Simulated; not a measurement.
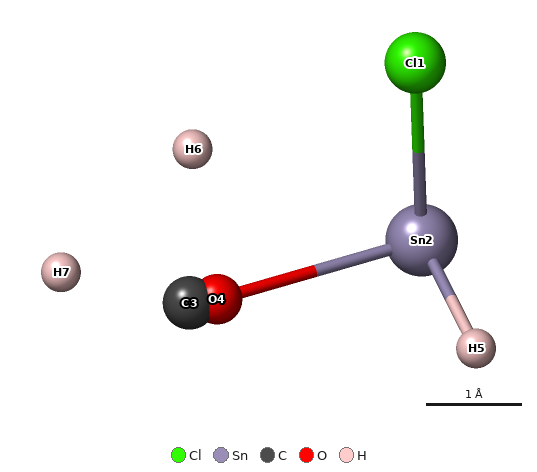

Figure 1. The input geometry (ball-and-stick view, seen at a tilt; atoms are numbered from 1 in the order of the input). Sticks mark near contacts.

Run report: CH$_{3}$ClOSn, single-point calculation

- system: CH$_{3}$ClOSn, multiplicity 3
- method: UKS PBE0-DH/def2-SVP

Some settings of this run were made unusual or wrong on purpose. The geometry comes from this level: PBE0-D4/def2-TZVP. Figures and captions count atoms from 1; the log counts them from 0 in places.

**The input**
```yaml
crystal:
  periodic: [false, false, false]
  atoms:
    - {symbol: Cl, position_ang: [1.113898, -1.605602, -1.230749]}
    - {symbol: Sn, position_ang: [-1.037907, -1.738808, -0.112600]}
    - {symbol: C, position_ang: [-0.800777, 0.901689, 0.348905]}
    - {symbol: O, position_ang: [-0.800777, 0.601689, 0.348905]}
    - {symbol: H, position_ang: [-0.305452, -1.904095, 1.497992]}
    - {symbol: H, position_ang: [0.909191, 0.892353, -0.670892]}
    - {symbol: H, position_ang: [0.089624, 2.379494, 0.182862]}
basis:
  gaussian: {orbitals: def2-SVP, fitting: {mean_field: def2-universal-jkfit}}
magnetization: {spin_polarized: true, initial_magnetization: 2}
hamiltonian: {xc: {name: PBE0-DH}}
accuracy: high
output: {forces: true}
```

Machine: 2 threads of Arm Neoverse V1, 23 GiB of memory available, shared host.

Launch command:
```bash
dft run in.yaml --threads 2 --pin off --events-out ev --progress --plain --max-ram 4352MiB
```

**Log**
```
Functional definition: PBE0-DH
  name "PBE0-DH"
  cite "Brémond & Adamo, J. Chem. Phys. 135, 024106 (2011) doi:10.1063/1.3604569"
  cite "Perdew, Burke & Ernzerhof, Phys. Rev. Lett. 77, 3865 (1996) doi:10.1103/PhysRevLett.77.3865"
  parameter a = 1/2
  parameter c = 1/8
  exchange = (1 - a)*pbe_x + a*exact_x
  correlation = (1 - c)*pbe_c + c*(mp2_os + mp2_ss)
552 factors; integrals over basis functions are off by at most 4.6e-1 eV
mean field evaluation 1: about -20894.0712 eV, gradient 2.7e1 eV
mean field evaluation 2: about -20894.0732 eV, gradient 2.7e1 eV
mean field evaluation 4: about -20897.0250 eV, gradient 4.9e0 eV
mean field evaluation 8: about -20897.1920 eV, gradient 1.8e-1 eV
mean field evaluation 16: about -20897.1938 eV, gradient 4.3e-4 eV
mean field -20897.19382767 eV, -767.9577085403 hartree, gradient 4.2e-8 eV, S^2 2.018214; 0 other end points of the search recorded, 0 dependent functions left out
11 core orbitals not correlated: weight in the atoms' cores, before any rotation towards them, 0.994 or more for the frozen orbitals, at most 0.003 for the correlated occupied ones
reference -20897.19382937 eV, -767.9577086024 hartree; 18, 16 occupied and 58, 60 virtual orbitals, 552 factors
second order -13.58186385 eV of doubles, -0.00000000 eV of singles
the calculation of the forces begins
Total energy: -20898.89156235 eV, -768.0200991388 hartree
Atom 0 at     1.113898    -1.605602    -1.230749 Å, force    -0.208481    -0.581231    -0.056969 eV/Å
Atom 1 at    -1.037907    -1.738808    -0.112600 Å, force    -0.428981    -3.020140    -0.727066 eV/Å
Atom 2 at    -0.800777     0.901689     0.348905 Å, force    -9.157553  3930.113873     1.136692 eV/Å
Atom 3 at    -0.800777     0.601689     0.348905 Å, force     9.060236 -3928.261532    -0.888438 eV/Å
Atom 4 at    -0.305452    -1.904095     1.497992 Å, force    -0.047657     0.142167     0.071521 eV/Å
Atom 5 at     0.909191     0.892353    -0.670892 Å, force    -0.914244     0.588748     0.745552 eV/Å
Atom 6 at     0.089624     2.379494     0.182862 Å, force     1.696680     1.018116    -0.281291 eV/Å
Dipole moment:    -1.162328     0.542142     0.788514 e Å
```

**Outcome**

- outcome: converged
- total energy: −20898.8916 eV
- mean-field energy: −20897.1938 eV
- ⟨S²⟩: 2.018
- SCF solution under orbital rotations: stable
- largest force (length of the vector): 3930.125 eV/Å
- dipole moment: 7.23 D
- wall time: 22 s (CPU time 43 s)
- peak memory: 0.29 GiB

**What went wrong**

The input was spoiled on purpose: two atoms are placed far too close. The run converged all the same; its numbers are those of the faulty input and shouldn't be used.
